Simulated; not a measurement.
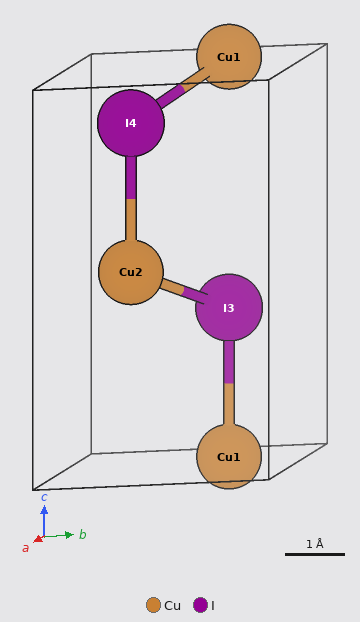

*The structure as given in the input (ball-and-stick view of the cell of the calculation, seen slightly off an axis; atoms are numbered from 1 in the order of the input).*

Near neighbours in the crystal (not all of them lie inside the picture): Cu has 4 I at 2.57 Å; I has 4 Cu at 2.57 Å.

Single-point calculation of CuI

The run: single-point calculation of CuI (P6₃mc, 4 atoms in the cell). Method and program: DFT, PBEsol, all-electron LAPW, Dirac equation with spin-orbit coupling; levels and slopes on a fine mesh.

The structure derives from an entry of the Crystallography Open Database. Figures and captions count atoms from 1; the log counts them from 0 in places.

**The input**
```yaml
crystal:
  lattice:
    - [4.18770763466, 0.0, 0.0]
    - [-2.09385381733, 3.62666119524, 0.0]
    - [0.0, 0.0, 6.89527714382]
  atoms:
    - { symbol: Cu, position: [0.333333333333, 0.666666666667, 0.006208952827] }
    - { symbol: Cu, position: [0.666666666667, 0.333333333333, 0.506208952827] }
    - { symbol: I, position: [0.333333333333, 0.666666666667, 0.378791047173] }
    - { symbol: I, position: [0.666666666667, 0.333333333333, 0.878791047173] }
kpoints:
  mp_grid: { grid: [6, 6, 4] }
scf:
  occupations: { method: fixed }
hamiltonian:
  xc: pbesol
  pseudopotentials: { kind: all_electron, lapw: { basis_error: 0.001 } }
magnetization:
  noncollinear: true
  spin_orbit: true
output:
  forces: true
  stress: true
  eigenvalues: true
  eigenstates:
    nscf_kmesh: { grid: [10, 10, 6] }
    de_dk: true
    e_range: [-9, 11.21966461913]
checkpoint:
  write: ck
  write_wavefunctions: false
```

Run on 1 thread of Intel Xeon (Sapphire Rapids), 64 GiB of memory available, shared host.

Launch command:
```bash
dft run input.yaml --threads 1 --pin off --max-ram 3072MiB --backend cpu --events-out ev --progress --plain --runs-dir out
```

**Log**
```
LAPW: plane waves up to 8.851 Å⁻¹, error target 1.0e-3 eV per atom; Dirac's equation on spinors; Cu in spheres of 1.271 Å, 19 of its electrons in bands; I in spheres of 1.298 Å, 25 of its electrons in bands (how accurate: hamiltonian.pseudopotentials.lapw.basis_error, Limitations)
Engine: dft, x86_64-unknown-linux-gnu
Pseudopotentials: kind: all_electron
Pseudopotential: Cu, LAPW, valence charge 19, lapw/all_electron/dirac/gaussian/Cu, Dirac's equation, gaussian nucleus
Pseudopotential: I, LAPW, valence charge 25, lapw/all_electron/dirac/gaussian/I, Dirac's equation, gaussian nucleus
Functional definition: PBEsol
  exchange = pbesol_x
  correlation = pbesol_c
davidson cushion auto → on  (no smearing: the cushion is to keep the highest requested band from converging to the state above it; pin scf.eigensolver.cushion to override)
non-collinear run that drives no moment, with spin-orbit: no starting moment large enough to seed its density (crystal.atoms[].spin), no starting occupations that ask for one, no magnetisation constraint and no magnetic field, so the semilocal B_xc is pinned to zero
Crystal: 4 atoms, lattice volume = 104.721 Å³
Basis set: ecut = 298.49073331245086 eV, 1225 PW (Γ), exchange–correlation at level 2
Bands: 106, of which v1, the nominal top of the filled ones, is band 88 counted from 1 (87 counted from 0)
Symmetry: 12 space group operations + 12 with time reversal
Magnetic group: BNS 186.204 (UNI 1434), of the structure as read, at distance tolerance 4.7e-5 Å
k-points: 21 of 144 (time reversal used)
Non-local potential: Cu, projectors of the file, none
Non-local potential: I, projectors of the file, none
Initial density: superposition of atomic densities (chi_scale 0.1, normalization cell, long waves kept (reshape's long-wave potential 0.00 eV rms))
Initial wavefunctions: plane waves of lowest kinetic energy (no species holds an atomic orbital)
Functional: x = pbesol(κ = 0.804, μ = 0.12345679012345678), c = pbesol(β = 0.046)
iter 1 solved again at ethr=3.74e-4 eV; its pass at ethr=1.00e-1 eV (dr2=3.29e-1 eV) is discarded
SCF iter   1: F=—  HF=-477265.718239 eV  |F-HF|=—  |Δ(HF+E_count)|=         —  Δρ=1.93e-2  dr2=3.31e-1  dr2_m=0.00e0 (ungated)  ethr=3.74e-4  |M|=0.00e0 ∫|m|=0.00e0 μB  β_m=0.30  ⟨swp⟩=2.7  Hψ=14916  notcnv=0
preconditioner: auto → Resta (q_TF=auto, 2.650 Å⁻¹)  ε∞=6.8  [insulator: Δε(μ)=0.357 eV  Ē_g=9.072 eV  n_scr=34 (ndim 8)  ℏωp=21.8 eV  f_vac=0.187  ε∞_Penn≈6.8]
spin=Noncollinear: Resta preconditioning applied to the charge; magnetization (m_x, m_y, m_z) channels mix plain (no charge-response kernel on spin).
SCF iter   2: F=—  HF=-477265.369393 eV  |F-HF|=—  |Δ(HF+E_count)|=   3.49e-1  Δρ=1.02e-2  dr2=1.38e-1  dr2_m=0.00e0 (ungated)  ethr=3.74e-4  |M|=0.00e0 ∫|m|=0.00e0 μB  β_m=0.25  ⟨swp⟩=3.0  Hψ=7519  notcnv=0
SCF iter   3: F=—  HF=-477265.132622 eV  |F-HF|=—  |Δ(HF+E_count)|=   2.37e-1  Δρ=8.63e-3  dr2=6.10e-2  dr2_m=0.00e0 (ungated)  ethr=1.57e-4  |M|=0.00e0 ∫|m|=0.00e0 μB  β_m=0.54  ⟨swp⟩=3.0  Hψ=6838  notcnv=0
SCF iter   4: F=—  HF=-477265.114487 eV  |F-HF|=—  |Δ(HF+E_count)|=         —  Δρ=2.86e-3  dr2=8.53e-3  dr2_m=0.00e0 (ungated)  ethr=6.93e-5  |M|=0.00e0 ∫|m|=0.00e0 μB  β_m=0.66  ⟨swp⟩=2.0  Hψ=6626  notcnv=0
the basis was enlarged: its passes take 990.4 KiB over the memory plan, 1 of 1 planned eigensolver slots
SCF iter   5: F=—  HF=-477265.111634 eV  |F-HF|=—  |Δ(HF+E_count)|=   2.85e-3  Δρ=6.36e-4  dr2=9.11e-4  dr2_m=0.00e0 (ungated)  ethr=9.69e-6  |M|=0.00e0 ∫|m|=0.00e0 μB  β_m=0.82  ⟨swp⟩=2.1  Hψ=6630  notcnv=0
SCF iter   6: F=—  HF=-477265.111832 eV  |F-HF|=—  |Δ(HF+E_count)|=   1.98e-4  Δρ=2.63e-4  dr2=1.41e-4  dr2_m=0.00e0 (ungated)  ethr=1.04e-6  |M|=0.00e0 ∫|m|=0.00e0 μB  β_m=0.79  ⟨swp⟩=3.0  Hψ=7025  notcnv=0
SCF iter   7: F=—  HF=-477265.111886 eV  |F-HF|=—  |Δ(HF+E_count)|=   5.42e-5  Δρ=1.31e-4  dr2=2.88e-5  dr2_m=0.00e0 (ungated)  ethr=1.61e-7  |M|=0.00e0 ∫|m|=0.00e0 μB  β_m=0.87  ⟨swp⟩=3.2  Hψ=7113  notcnv=0
iter 8 solved again at ethr=1.67e-9 eV; its pass at ethr=3.27e-8 eV (dr2=1.47e-6 eV) is discarded
SCF iter   8: F=—  HF=-477265.111928 eV  |F-HF|=—  |Δ(HF+E_count)|=   4.15e-5  Δρ=2.90e-5  dr2=1.47e-6  dr2_m=0.00e0 (ungated)  ethr=1.67e-9  |M|=0.00e0 ∫|m|=0.00e0 μB  β_m=0.87  ⟨swp⟩=2.0  Hψ=12552  notcnv=0
SCF iter   9: F=—  HF=-477265.111930 eV  |F-HF|=—  |Δ(HF+E_count)|=   2.04e-6  Δρ=1.10e-5  dr2=1.83e-7  dr2_m=0.00e0 (ungated)  ethr=1.67e-9  |M|=0.00e0 ∫|m|=0.00e0 μB  β_m=0.93  ⟨swp⟩=4.0  Hψ=7745  notcnv=0
SCF iter  10: F=—  HF=-477265.111930 eV  |F-HF|=—  |Δ(HF+E_count)|=   2.71e-7  Δρ=2.42e-6  dr2=1.03e-8  dr2_m=0.00e0 (ungated)  ethr=2.08e-10  |M|=0.00e0 ∫|m|=0.00e0 μB  β_m=0.96  ⟨swp⟩=4.0  Hψ=7757  notcnv=0
SCF iter  11: F=—  HF=-477265.111930 eV  |F-HF|=—  |Δ(HF+E_count)|=   9.78e-9  Δρ=1.01e-6  dr2=1.94e-9  dr2_m=0.00e0 (ungated)  ethr=1.32e-11 (applied; sched 1.17e-11)  |M|=0.00e0 ∫|m|=0.00e0 μB  β_m=0.98  ⟨swp⟩=3.4  Hψ=7387  notcnv=0
SCF iter  12: F=—  HF=-477265.111930 eV  |F-HF|=—  |Δ(HF+E_count)|=   3.38e-9  Δρ=7.94e-7  dr2=9.38e-10  dr2_m=0.00e0 (ungated)  ethr=1.25e-11 (applied; sched 2.20e-12)  |M|=0.00e0 ∫|m|=0.00e0 μB  β_m=0.67  ⟨swp⟩=3.0  Hψ=6950  notcnv=0
SCF iter  13: F=—  HF=-477265.111930 eV  |F-HF|=—  |Δ(HF+E_count)|=   4.54e-9  Δρ=2.10e-7  dr2=6.61e-11  dr2_m=0.00e0 (ungated)  ethr=1.18e-11 (applied; sched 1.07e-12)  |M|=0.00e0 ∫|m|=0.00e0 μB  β_m=0.84  ⟨swp⟩=2.1  Hψ=6636  notcnv=0
SCF iter  14: F=—  HF=-477265.111930 eV  |F-HF|=—  |Δ(HF+E_count)|=  9.31e-10  Δρ=4.82e-8  dr2=3.63e-12  dr2_m=0.00e0 (ungated)  ethr=1.18e-11 (applied; sched 1.00e-12)  |M|=0.00e0 ∫|m|=0.00e0 μB  β_m=0.92  ⟨swp⟩=2.0  Hψ=6626  notcnv=0
SCF iter  15: F=-477265.111930 eV  HF=-477265.111930 eV  |F-HF|=1.75e-10  |Δ(HF+E_count)|=  2.33e-10  Δρ=1.67e-8  dr2=3.78e-13  dr2_m=0.00e0 (ungated)  ethr=1.18e-11 (applied; sched 1.00e-12)  |M|=0.00e0 ∫|m|=0.00e0 μB  ⟨swp⟩=2.0  Hψ=6626  notcnv=0
SCF 1 converged in 15 iterations: F = -477265.111930 eV  dr2 = 3.78e-13
```

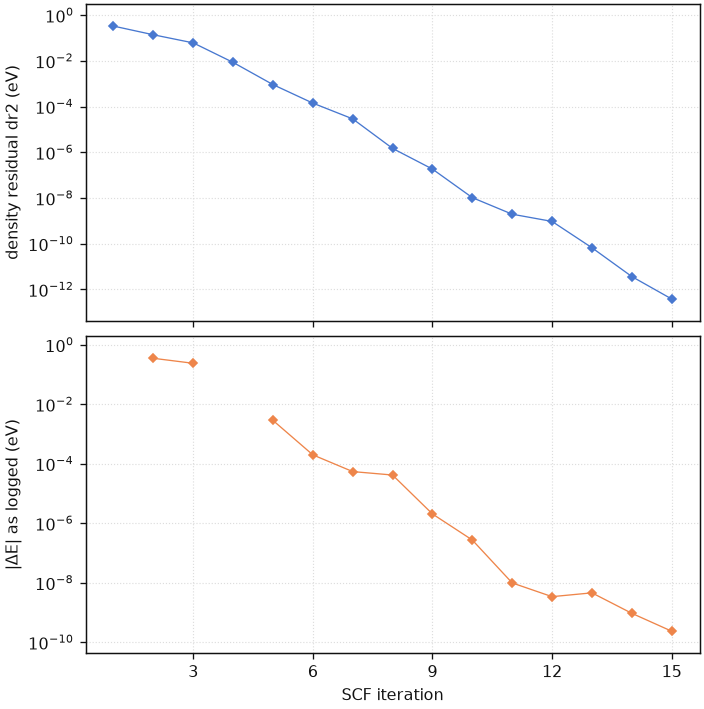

*Convergence of the self-consistent field: density residual dr2 and size of the energy change against the SCF iteration.*

The residual falls at every step.

```
NSCF: frozen V_eff on 56 k-points
SCF converged after 15 iterations
Magnetization: |M| = 0.0000 μB,  M = (+0.0000, +0.0000, +0.0000) μB
Absolute magnetization: 0.0000 μB (∫|m|)
  site 0: m = (+0.0000, +0.0000, +0.0000) μB, |m| = 0.0000 μB  (R = 1.27 Å)
  site 1: m = (+0.0000, +0.0000, +0.0000) μB, |m| = 0.0000 μB  (R = 1.27 Å)
  site 2: m = (+0.0000, +0.0000, +0.0000) μB, |m| = 0.0000 μB  (R = 1.30 Å)
  site 3: m = (+0.0000, +0.0000, +0.0000) μB, |m| = 0.0000 μB  (R = 1.30 Å)
Free energy (F): -477265.111930 eV
Harris-Foulkes:  -477265.111930 eV  (|F-HF|=1.75e-10)
Internal energy: -477265.111930 eV  (E = F + TS)
E sigma→0 (E₀):  -477265.111930 eV
Fermi energy:    10.323505 eV
--- Per-component energies (eV) ---
  E_band       = -3622.930833
  E_kinetic    = 501966.474945
  E_xc         = -13333.441412
  E_electrostatic = -965898.145463  (all electrons and nuclei)
  E_smearing   = -0.000000  (= −TS)
  E_closure    = 0.000000  (closes the sum)
  E_atoms      = -477252.462264  (free atoms, spherical and without spin; not in F)
  Σ components = -477265.111930   (vs F -477265.111930, Δ=0.00e0)
  Basis errors (estimates in eV, not in F): energy 4.4e-4 per atom: plane waves 4.0e-4 (2.3e-4 summed), levels above the bands 0.0e0, relativity 5.3e-8, radial functions 4.0e-5, core shells 1.9e-8; eigenvalues (radial functions only) 7.5e-7; not estimated: angular momenta, meshes, grids; target (lapw.basis_error) 1.0e-3; muffin-tin radii Cu 1.271 Å, I 1.298 Å
--- Forces (eV/Å), atoms counted from 1 ---
  atom   1  Cu    -0.00000000     0.00000000     0.00208352
  atom   2  Cu    -0.00000000    -0.00000000     0.00208352
  atom   3  I      0.00000000     0.00000000    -0.00208354
  atom   4  I      0.00000000    -0.00000000    -0.00208354
  max |Σ_I F_I| component: 5.54e-8 eV/Å
--- Stress (GPa, compression-positive) ---
        0.092937       0.000000       0.000000
        0.000000       0.092937       0.000000
        0.000000       0.000000       0.100242
  P = ⅓ Tr σ = 0.0954 GPa (0.954 kbar)
--- Band table (eV; the first three rows and the last of 21) ---
  k-point 0: bands = ["-165.5988", "-165.5988", "-165.5988", "-165.5988", "-120.3507", "-120.3507", "-120.3507", "-120.3507", "-109.3796", "-109.3796", "-109.3796", "-109.3796", "-109.3772", "-109.3772", "-109.3772", "-109.3772", "-101.3090", "-101.3090", "-101.3090", "-101.3090", "-60.6294", "-60.6294", "-60.6294", "-60.6294", "-58.0401", "-58.0401", "-58.0400", "-58.0400", "-58.0383", "-58.0383", "-58.0383", "-58.0383", "-36.6572", "-36.6572", "-36.6570", "-36.6570", "-36.6545", "-36.6545", "-36.6544", "-36.6544", "-34.9443", "-34.9443", "-34.9441", "-34.9441", "-34.9397", "-34.9397", "-34.9393", "-34.9393", "-34.9384", "-34.9384", "-34.9384", "-34.9384", "-4.2334", "-4.2334", "-3.5861", "-3.5861", "4.0388", "4.0388", "5.8018", "5.8018", "6.0613", "6.0613", "6.3513", "6.3513", "6.3676", "6.3676", "6.4026", "6.4026", "7.8980", "7.8980", "7.9222", "7.9222", "7.9307", "7.9307", "8.1018", "8.1018", "8.1578", "8.1578", "9.2634", "9.2634", "9.4200", "9.4200", "9.8041", "9.8041", "10.2617", "10.2617", "10.3235", "10.3235", "11.3707", "11.3707", "12.1544", "12.1544", "14.8792", "14.8792", "14.9297", "14.9297", "15.0545", "15.0545", "16.0931", "16.0931", "16.1714", "16.1714", "18.1110", "18.1110", "18.1484", "18.1484"]
  k-point 1: bands = ["-165.5988", "-165.5988", "-165.5988", "-165.5988", "-120.3507", "-120.3507", "-120.3507", "-120.3507", "-109.3796", "-109.3796", "-109.3796", "-109.3796", "-109.3772", "-109.3772", "-109.3772", "-109.3772", "-101.3090", "-101.3090", "-101.3090", "-101.3090", "-60.6294", "-60.6294", "-60.6294", "-60.6294", "-58.0401", "-58.0401", "-58.0401", "-58.0401", "-58.0383", "-58.0383", "-58.0383", "-58.0383", "-36.6572", "-36.6572", "-36.6570", "-36.6570", "-36.6545", "-36.6545", "-36.6544", "-36.6544", "-34.9443", "-34.9443", "-34.9442", "-34.9442", "-34.9397", "-34.9397", "-34.9394", "-34.9394", "-34.9384", "-34.9384", "-34.9384", "-34.9384", "-4.1495", "-4.1495", "-3.6938", "-3.6938", "4.3200", "4.3200", "5.6264", "5.6264", "6.0637", "6.0637", "6.2065", "6.2065", "6.3683", "6.3683", "6.3928", "6.3928", "7.9453", "7.9453", "7.9461", "7.9461", "7.9527", "7.9527", "8.0798", "8.0798", "8.2691", "8.2691", "9.3488", "9.3488", "9.3606", "9.3606", "9.5385", "9.5385", "9.8893", "9.8893", "10.1749", "10.1749", "12.1926", "12.1926", "12.2606", "12.2606", "14.8167", "14.8167", "14.9876", "14.9876", "15.0271", "15.0271", "15.7984", "15.7984", "15.8656", "15.8656", "17.1811", "17.1811", "18.2206", "18.2206"]
  k-point 2: bands = ["-165.5988", "-165.5988", "-165.5988", "-165.5988", "-120.3507", "-120.3507", "-120.3507", "-120.3507", "-109.3796", "-109.3796", "-109.3796", "-109.3796", "-109.3772", "-109.3772", "-109.3772", "-109.3772", "-101.3090", "-101.3090", "-101.3090", "-101.3090", "-60.6294", "-60.6294", "-60.6294", "-60.6294", "-58.0401", "-58.0401", "-58.0401", "-58.0401", "-58.0383", "-58.0383", "-58.0383", "-58.0383", "-36.6571", "-36.6571", "-36.6571", "-36.6571", "-36.6544", "-36.6544", "-36.6544", "-36.6544", "-34.9442", "-34.9442", "-34.9442", "-34.9442", "-34.9395", "-34.9395", "-34.9395", "-34.9395", "-34.9384", "-34.9384", "-34.9384", "-34.9384", "-3.9334", "-3.9334", "-3.9334", "-3.9334", "4.9994", "4.9994", "4.9994", "4.9994", "6.0893", "6.0893", "6.0893", "6.0893", "6.3760", "6.3760", "6.3760", "6.3760", "7.9688", "7.9688", "7.9688", "7.9688", "8.0204", "8.0204", "8.0204", "8.0204", "8.6793", "8.6793", "8.6793", "8.6793", "9.5851", "9.5851", "9.5851", "9.5851", "9.8420", "9.8420", "9.8420", "9.8420", "12.5033", "12.5033", "12.5033", "12.5033", "15.3023", "15.3023", "15.3023", "15.3023", "15.3579", "15.3579", "15.3579", "15.3579", "15.5993", "15.5993", "15.5993", "15.5993", "18.8011", "18.8011"]
  k-point 20: bands = ["-165.5988", "-165.5988", "-165.5988", "-165.5988", "-120.3507", "-120.3507", "-120.3507", "-120.3507", "-109.3796", "-109.3796", "-109.3796", "-109.3796", "-109.3772", "-109.3772", "-109.3772", "-109.3772", "-101.3090", "-101.3090", "-101.3090", "-101.3090", "-60.6294", "-60.6294", "-60.6294", "-60.6294", "-58.0401", "-58.0401", "-58.0401", "-58.0401", "-58.0384", "-58.0384", "-58.0384", "-58.0384", "-36.6571", "-36.6571", "-36.6570", "-36.6570", "-36.6542", "-36.6542", "-36.6542", "-36.6542", "-34.9440", "-34.9440", "-34.9440", "-34.9440", "-34.9396", "-34.9396", "-34.9395", "-34.9395", "-34.9380", "-34.9380", "-34.9380", "-34.9380", "-3.4043", "-3.4043", "-3.4014", "-3.4014", "4.1908", "4.1908", "4.4701", "4.4701", "5.0974", "5.0974", "5.5525", "5.5525", "6.2820", "6.2820", "6.4234", "6.4234", "7.7611", "7.7611", "7.9724", "7.9724", "7.9915", "7.9915", "8.0989", "8.0989", "8.1442", "8.1442", "8.3158", "8.3158", "8.3218", "8.3218", "8.4334", "8.4334", "8.9048", "8.9048", "8.9223", "8.9223", "13.3368", "13.3368", "13.3919", "13.3919", "14.9736", "14.9736", "15.1254", "15.1254", "15.9261", "15.9261", "16.2214", "16.2214", "17.8628", "17.8628", "17.9803", "17.9803", "18.2977", "18.2977"]
--- Fermi surface from the table of eigenstates not read: on its mesh, or on one of the eight of every second point, the electrons fill whole bands (an insulator's do; a metal wants a denser output.eigenstates.nscf_kmesh) ---
```

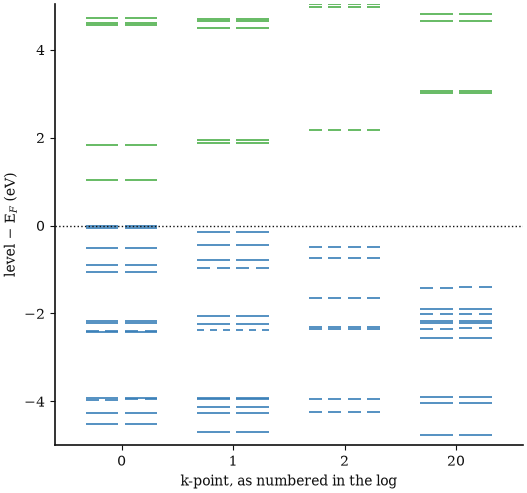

*Kohn–Sham levels near the Fermi level (dotted) at the few k-points that the log prints; levels within 0.02 eV of each other stand side by side.*

Among these points the highest filled and lowest empty levels are 1.05 eV apart, which is the gap on the mesh.

**Results in brief**

```tsv
quantity	value
outcome	converged
space group (tolerance 0.01 Å)	P6₃mc (186)
electrons in bands (core shells apart)	88
free energy	−477265.1119 eV
Fermi energy	10.324 eV
gap on the k-point mesh	1.05 eV
net moment of the cell	0.00 μB
integrated absolute moment	0.00 μB
pressure	0.10 GPa
largest force (length of the vector)	0.002 eV/Å
wall time	7.6 min
peak memory	1.2 GiB
```
